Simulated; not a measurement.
# Atomic motion in the optical modes of P

P in the tetragonal space group P4/nmm, a = 4.172 Å and c = 3.896 Å. Drawn are two of the zone-centre modes. The arrows give direction and relative size of each atom's displacement. Modes computed with LDA by linear response (a plane-wave cutoff of 420 eV and 8 × 8 × 8 k-points), at the computed lattice constants.

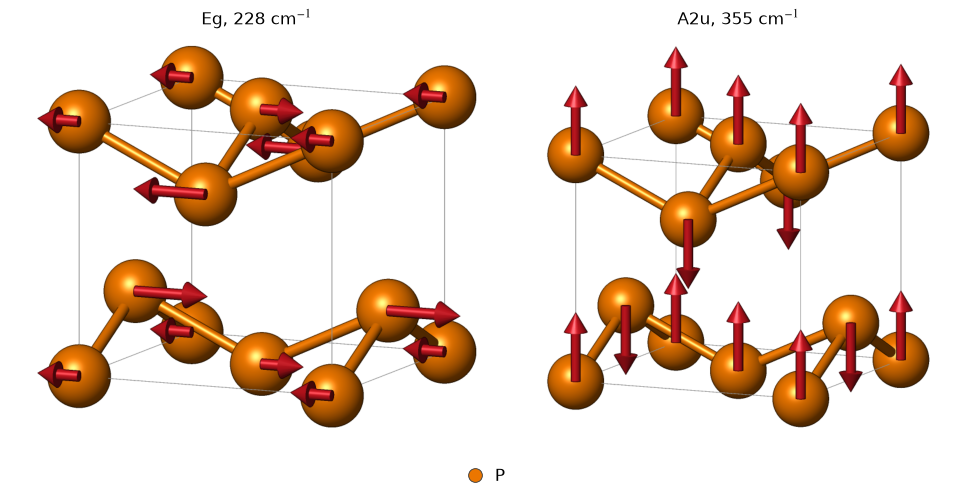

The Eg mode at 228 cm⁻¹ is twofold, so the motion can also point elsewhere. The A2u mode at 355 cm⁻¹.

The run says nothing on whether this crystal structure is the stable one.

The underlying crystal structure is not the ambient form of P, or its cell was measured under non-ambient conditions.

Run time: 30 s on 2 threads of Arm Neoverse V1, shared host (DFPT phonons, LDA, P, 4 atoms, k-mesh 8×8×8, cutoff 420 eV).
